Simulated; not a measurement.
# Atoms in PdGe

PdGe in the orthorhombic space group Pnma, a = 5.700 Å, b = 3.522 Å and c = 6.150 Å. Cell and atoms were relaxed with LDA.

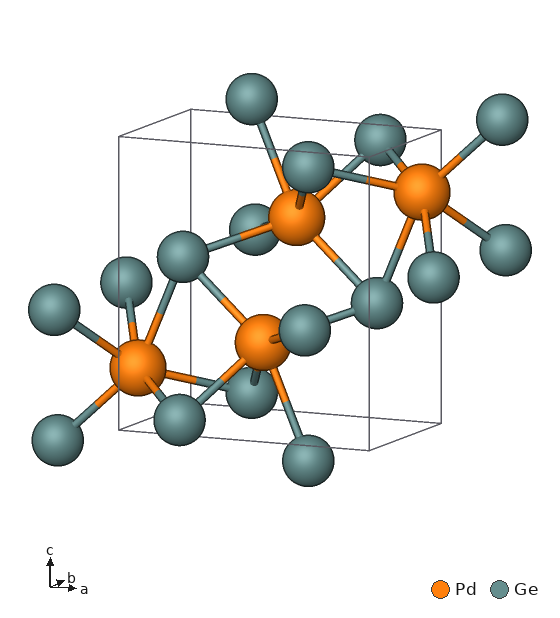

The frame is the conventional cell. Atoms beyond the cell are drawn where they complete the neighbours of those inside.

Each Pd has six Ge neighbours, three at 2.46–2.51 Å and three at 2.58–2.61 Å. Each Ge is bound to six Pd. Taken together, the bonds run through the whole crystal in three dimensions.

With 4 formula units in a cell of 123.4 Å³ the density is 9.63 g/cm³.

The run (cell relaxation, LDA, GePd, 8 atoms, k-mesh 6×10×6, cutoff 420 eV) took 44 s on 8 threads of Arm Neoverse V1, shared host.
